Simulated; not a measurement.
# Spin-resolved density of states of CrAu₄

CrAu₄ (space group I4/m, No. 87), a = 6.486 Å and c = 4.076 Å. Computed with r²SCAN (a plane-wave cutoff of 500 eV and 10 × 10 × 10 k-points); the density of states was taken on 14 × 14 × 14 k-points. Moments: Cr 3.8 μB, on a single atom of the cell. Other orders can lie lower.

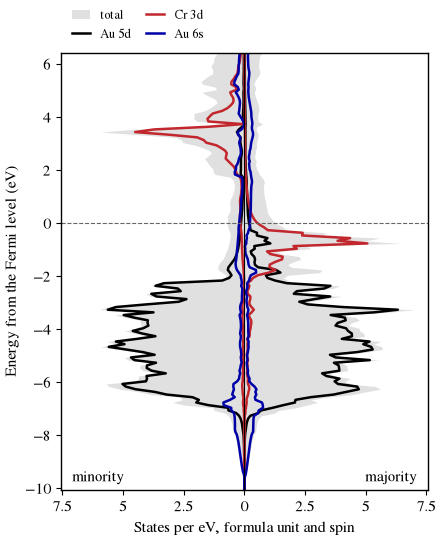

The net spin moment, the surplus of filled majority states, is 4.05 μB per formula unit. At the Fermi level the two spins have 1.3 (majority) and 0.69 (minority) states per eV and formula unit. Majority states prevail there. Averaged over filled and empty states, the Cr 3d states of the two spins are centred at −1.3 and 2.9 eV, an exchange splitting of 4.2 eV. r²SCAN tends to exaggerate moments in metals, and gives one to some in which none is measured.

Spin–orbit coupling is left out; it splits the Au 5d level in two, over 1 eV apart. Whether CrAu₄ takes this structure at room conditions isn't tested here.

The run (SCF, states at listed k-points, bands and DOS, r2SCAN, spin-polarised, CrAu4, 5 atoms, k-mesh 10×10×10, cutoff 500 eV, dense mesh 14×14×14) took 93 s on 4 threads of Intel Xeon Platinum 8488C (Sapphire Rapids), shared host.
